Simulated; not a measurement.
# Single-point calculation, with input and output: AlGaN$_{2}$

The run: single-point calculation of AlGaN$_{2}$ (P1, 8 atoms in the cell). Method and program: DFT LDA, scalar-relativistic, plane waves, PAW, no spin polarisation.

The structure derives from a Materials Project entry. Figures and captions count atoms from 1; the log counts them from 0 in places.

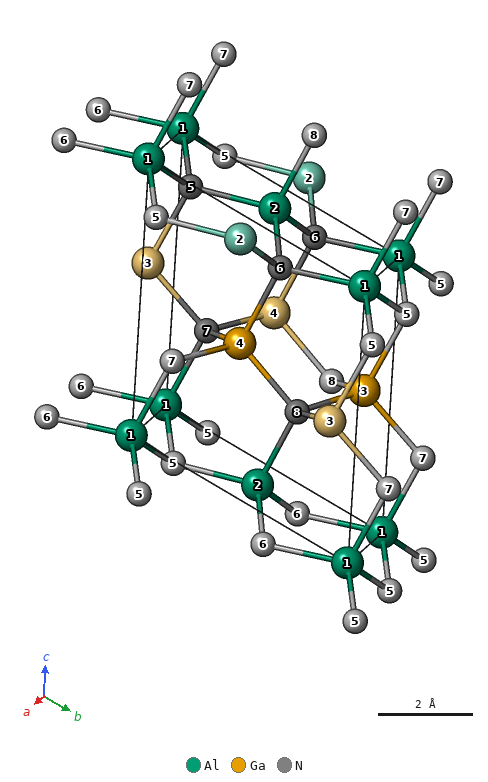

Fig. 1: The structure as given in the input (ball-and-stick view of the cell of the calculation, seen slightly off an axis; neighbours outside the cell are drawn fainter; atoms are numbered from 1 in the order of the input).

**The input**
```yaml
crystal:
  lattice:
    - [-3.1190998339, 0.0, 0.0]
    - [0.0, 5.4024393862, 0.0]
    - [1.5595499169, -2.7012196931, -5.053052909]
  atoms:
    - { symbol: Al, position: [-0.000904824, -0.0024923045, 0.0011132728] }
    - { symbol: Al, position: [0.501432906, 0.5030203865, -5.71088e-05] }
    - { symbol: Ga, position: [0.2932785737, 0.9219792909, 0.5115355025] }
    - { symbol: Ga, position: [0.7095629281, 0.4141955443, 0.4941475011] }
    - { symbol: "N", position: [0.448062594, 0.1131751296, 0.8926038082] }
    - { symbol: "N", position: [0.9390278825, 0.6072486802, 0.8815771448] }
    - { symbol: "N", position: [0.1597801388, 0.1833097666, 0.3725085385] }
    - { symbol: "N", position: [0.7133597909, 0.6898301632, 0.3737713209] }
basis:
  ecutwfc: 520.0
kpoints:
  mp_grid: { grid: [8, 8, 8] }
hamiltonian:
  xc: lda
scf:
  occupations: { method: gaussian, width: 0.05 }
output:
  forces: true
  stress: true
  eigenvalues: true
  write_density: true
  write_potential: true
  elf: true
  volumetric_format: npy
```

Hardware: 2 threads of AMD EPYC (Zen 5), 32 GiB of memory available, shared host.

Launched with:
```bash
dft run input.yaml --threads 2 --pin off --max-ram 4096MiB --backend cpu --events-out ev --progress --plain --runs-dir out
```

**Log**
```
Engine: dft, x86_64-unknown-linux-gnu
Pseudopotentials: kind: paw
Pseudopotential: Al, paw, valence charge 3, recommended cutoff 420 eV (normal), Al.paw
Pseudopotential: Ga, paw, valence charge 13, recommended cutoff 420 eV (normal), Ga.paw
Pseudopotential: N, paw, valence charge 5, recommended cutoff 420 eV (normal), N.paw
Functional definition: SPW92
  exchange = slater_x
  correlation = pw_c
Crystal: 8 atoms, lattice volume = 85.148 Å³
Basis set: ecut = 520 eV, 2245 PW (Γ)
Bands: 34, of which v1, the nominal top of the filled ones, is band 26 counted from 1 (25 counted from 0)
Symmetry: 1 space group operations
Space group: P1 (ITA 1), of the structure as read, at distance tolerance 4.4e-5 Å
k-points: 260 of 512 (time reversal used)
Non-local potential: Al, projectors of the file, l = 0: 2, l = 1: 2, l = 2: 1
Non-local potential: Ga, projectors of the file, l = 0: 2, l = 1: 2, l = 2: 3, l = 3: 1
Non-local potential: N, projectors of the file, l = 0: 2, l = 1: 2, l = 2: 1
PAW form: soft (Blöchl's): semilocal exchange-correlation on the pseudo side does not see the compensation charge
PAW frozen core: Al, regenerated for the run's functional, and the local potential with it (the file was generated under x = pbe(κ = 0.804, μ = 0.2195149727645171), c = pbe(β = 0.06672455060314922))
PAW frozen core: Ga, regenerated for the run's functional, and the local potential with it (the file was generated under x = pbe(κ = 0.804, μ = 0.2195149727645171), c = pbe(β = 0.06672455060314922))
PAW frozen core: N, regenerated for the run's functional, and the local potential with it (the file was generated under x = pbe(κ = 0.804, μ = 0.2195149727645171), c = pbe(β = 0.06672455060314922))
PAW one-centre angular grid: Al, 110 points (default); XC on 64 Gauss nodes
PAW one-centre angular grid: Ga, 590 points (default); XC on 64 Gauss nodes
PAW one-centre angular grid: N, 110 points (default); XC on 64 Gauss nodes
Initial density: superposition of atomic densities (neutral atoms: chi_scale 0, normalization atom), corrected by the library's trained network
Initial wavefunctions: pseudopotential atomic-orbital guess
Functional: x = slater, c = lda
SCF iter   1: F=—  HF=-9943.773927 eV  |F-HF|=—  |Δ(HF+E_count)|=         —  Δρ=1.18e-2  dr2=1.22e-1  ethr=1.77e-3  ⟨swp⟩=6.4  Hψ=39548  notcnv=0  defer=19
preconditioner: auto → Resta (q_TF=auto, 2.513 Å⁻¹)  ε∞=4.4  [insulator: Δε(μ)=2.943 eV  Ē_g=15.677 eV  σ=0.050 eV  W_gap=1.00  n_scr=22 (ndim 8)  ℏωp=29.0 eV  f_vac=0.000  D(μ)=0.00/eV (n_scr^D=0)  ε∞_Penn≈4.4]
SCF iter   2: F=—  HF=-9943.738833 eV  |F-HF|=—  |Δ(HF+E_count)|=   3.51e-2  Δρ=3.68e-3  dr2=7.82e-3  ethr=2.35e-4  ⟨swp⟩=2.4  Hψ=15832  notcnv=0  defer=783
SCF iter   3: F=—  HF=-9943.736364 eV  |F-HF|=—  |Δ(HF+E_count)|=   2.47e-3  Δρ=1.60e-3  dr2=1.74e-3  ethr=1.50e-5  ⟨swp⟩=1.1  Hψ=8318  notcnv=0  defer=783
SCF iter   4: F=—  HF=-9943.735667 eV  |F-HF|=—  |Δ(HF+E_count)|=   6.96e-4  Δρ=2.46e-4  dr2=5.20e-5  ethr=3.34e-6  ⟨swp⟩=2.0  Hψ=10982  notcnv=0  defer=783
SCF iter   5: F=—  HF=-9943.735660 eV  |F-HF|=—  |Δ(HF+E_count)|=   7.78e-6  Δρ=1.57e-4  dr2=2.74e-5  ethr=1.00e-7  ⟨swp⟩=2.0  Hψ=14799  notcnv=0  defer=783
SCF iter   6: F=—  HF=-9943.735652 eV  |F-HF|=—  |Δ(HF+E_count)|=   7.48e-6  Δρ=2.27e-5  dr2=4.90e-7  ethr=5.28e-8  ⟨swp⟩=3.0  Hψ=14775  notcnv=0  defer=783
SCF iter   7: F=—  HF=-9943.735652 eV  |F-HF|=—  |Δ(HF+E_count)|=   8.17e-8  Δρ=1.29e-5  dr2=1.10e-7  ethr=1.92e-10  ⟨swp⟩=13.1  Hψ=76204  notcnv=0
SCF iter   8: F=-9943.735652 eV  HF=-9943.735652 eV  |F-HF|=1.40e-9  |Δ(HF+E_count)|=   1.17e-7  Δρ=3.84e-6  dr2=7.38e-9  ethr=1.92e-10  ⟨swp⟩=8.8  Hψ=60660  notcnv=0
SCF 1 converged in 8 iterations: F = -9943.735652 eV  dr2 = 7.38e-9
  Residual-converged pass: ⟨swp⟩=1.0  Hψ=9881  notcnv=0  max |occ|·‖R‖ = 7.1e-9 eV (tolerance 1.0e-8 eV)  dr2=7.38e-9  dr2_onsite=2.80e-9  max |Δocc| = 0.0e0
  greatest PAW one-centre occupation: 0.995 electrons in one spin orbital (limit 2), on the Ga atom at site 3 (counted from 0), in its partial waves of l = 2
SCF converged after 8 iterations
Free energy (F): -9943.735652 eV
Harris-Foulkes:  -9943.735652 eV  (|F-HF|=1.40e-9)
Internal energy: -9943.735652 eV  (E = F + TS)
E sigma→0 (E₀):  -9943.735652 eV
Fermi energy:    10.083694 eV
--- Per-component energies (eV) ---
  E_band       = 1.434780
  E_kinetic    = 814.330676
  E_local      = -5089.573378  (includes V_loc(G=0)·N_el)
  E_nonlocal   = 1071.814745
  E_hartree    = 2310.941427
  E_xc         = -457.872787
  E_vxc        = -484.873547  (∫ρ·V_xc dr)
  E_paw        = -5194.800929  (= ΣΔE_a)
  E_vpaw       = -932.143152  (= ΣTr[D̂ρ^β])
  E_aug_tail   = 0.000005  (compensation charges beyond the density's cutoff)
  E_ewald      = -3402.463980
  E_core_change = 3.888569  (= ΣΔE_core)
  E_smearing   = -0.000000  (= −TS)
  E_closure    = -0.000000  (closes the sum)
  Σ components = -9943.735652   (vs F -9943.735652, Δ=0.00e0)
--- Forces (eV/Å), atoms counted from 1 ---
  atom   1  Al    -0.01364519     0.04283406    -0.00010101
  atom   2  Al     0.01324953    -0.06473423    -0.01817394
  atom   3  Ga     0.91063881     0.12845086     0.36828168
  atom   4  Ga    -0.95277764     0.09753384    -0.36620006
  atom   5  N      0.01665524     0.00795499     0.06426008
  atom   6  N     -0.00090170     0.01160978    -0.03765012
  atom   7  N     -0.12803983    -0.08260443    -0.01213917
  atom   8  N      0.15482041    -0.14104313     0.00177478
  max |Σ_I F_I| component: 5.22e-5 eV/Å
--- Stress (GPa, compression-positive) ---
       -0.408724      -0.097757      -0.088786
       -0.097757      -0.123467      -0.246013
       -0.088786      -0.246015      -0.051823
  P = ⅓ Tr σ = -0.1947 GPa (-1.947 kbar)
--- Band table (eV; the first three rows and the last of 260) ---
  k-point 0: bands = ["-7.1785", "-6.0917", "-5.8875", "-5.2387", "-4.7829", "-4.7715", "-4.6761", "-4.6193", "-4.4921", "-4.4887", "-4.4371", "-3.8297", "-3.5515", "-3.0259", "1.7132", "1.8459", "2.6997", "6.5552", "6.6587", "6.8822", "7.0838", "7.4177", "7.4285", "8.4499", "8.5192", "8.5760", "11.5914", "13.0647", "13.5587", "14.1664", "16.3467", "17.5647", "18.2298", "18.5964"]
  k-point 1: bands = ["-7.1274", "-6.0955", "-5.9056", "-5.2620", "-4.7829", "-4.7716", "-4.6748", "-4.6189", "-4.4922", "-4.4889", "-4.4374", "-3.8151", "-3.6856", "-3.0172", "1.8168", "2.0370", "2.8440", "6.1473", "6.4587", "7.1019", "7.1637", "7.4449", "7.4516", "8.0625", "8.4909", "8.5492", "11.9124", "12.9193", "13.8607", "14.2074", "16.3208", "17.7372", "18.1278", "18.5787"]
  k-point 2: bands = ["-6.9850", "-6.1055", "-5.9652", "-5.3138", "-4.7830", "-4.7717", "-4.6716", "-4.6179", "-4.4927", "-4.4895", "-4.4386", "-3.9943", "-3.7771", "-2.9963", "1.9606", "2.7078", "3.2031", "5.4574", "6.2338", "6.9764", "7.1742", "7.3970", "7.5111", "7.5165", "8.4176", "8.4809", "12.5775", "13.0667", "14.0706", "14.2998", "16.3302", "17.6917", "17.8789", "18.8644"]
  k-point 259: bands = ["-6.1355", "-6.1124", "-5.4125", "-5.2151", "-4.6848", "-4.6605", "-4.6270", "-4.6042", "-4.4388", "-4.4192", "-3.8287", "-3.7481", "-2.9977", "-2.9536", "1.7563", "2.2826", "2.6927", "3.8020", "4.5921", "6.0252", "6.3449", "6.5876", "6.6596", "6.8876", "7.1034", "7.6726", "13.0143", "13.4773", "13.7407", "14.4137", "15.4535", "16.3172", "17.4986", "18.3768"]
```

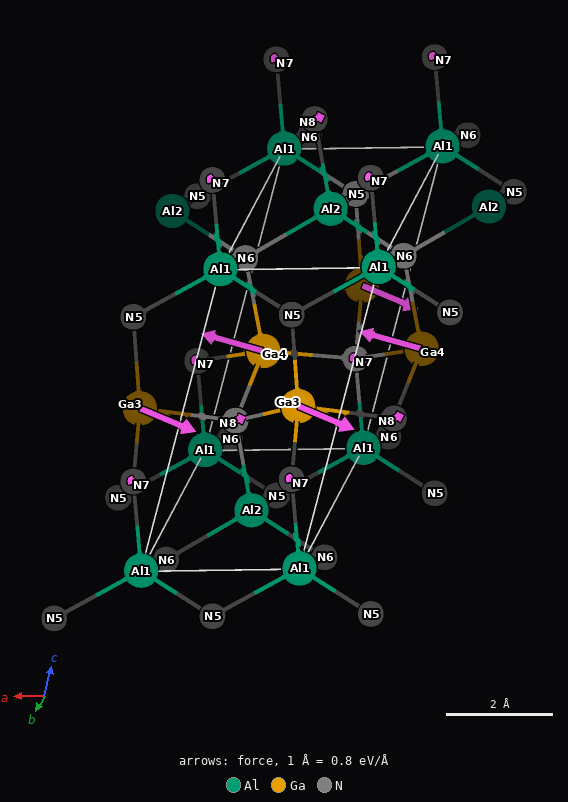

Fig. 2: Forces on the atoms as pink arrows (ball-and-stick view of the cell of the calculation, seen at an oblique angle; neighbours outside the cell are drawn fainter; atoms are numbered from 1 in the order of the input); the smallest are left out. The largest act on Ga4 (1.03 eV/Å); Ga3 (0.99 eV/Å). The geometry is not a stationary point of this energy.

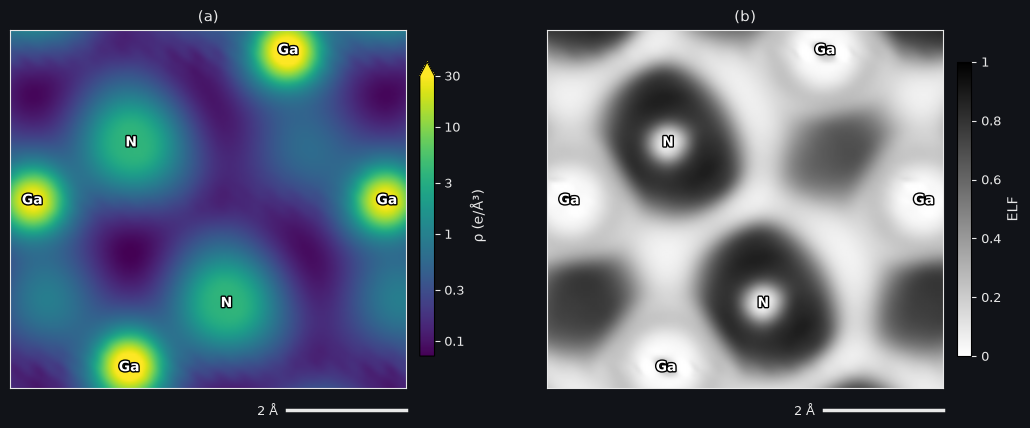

Fig. 3: (a) valence electron density; (b) ELF on the (11̄0) plane of the conventional cell. The section cuts through Ga and N sites. Ga–N (1.93 Å): ρ is about 0.76 e/Å³ halfway; the ELF is about 0.45 at the midpoint. Away from the nuclei the density in this plane falls to 0.07 e/Å³ at its lowest. Core electrons are frozen (PAW), so the fields are smoothed inside the atomic spheres.

**Summary**

| quantity | value |
| --- | --- |
| outcome | converged |
| space group (tolerance 0.01 Å) | P1 (1) |
| electrons treated | 52 |
| free energy | −9943.7357 eV |
| Fermi energy | 10.084 eV |
| gap on the k-point mesh | 3.02 eV |
| pressure | −0.19 GPa |
| largest force (length of the vector) | 1.025 eV/Å |
| wall time | 20 s (CPU time 41 s) |
| peak memory | 0.96 GiB |
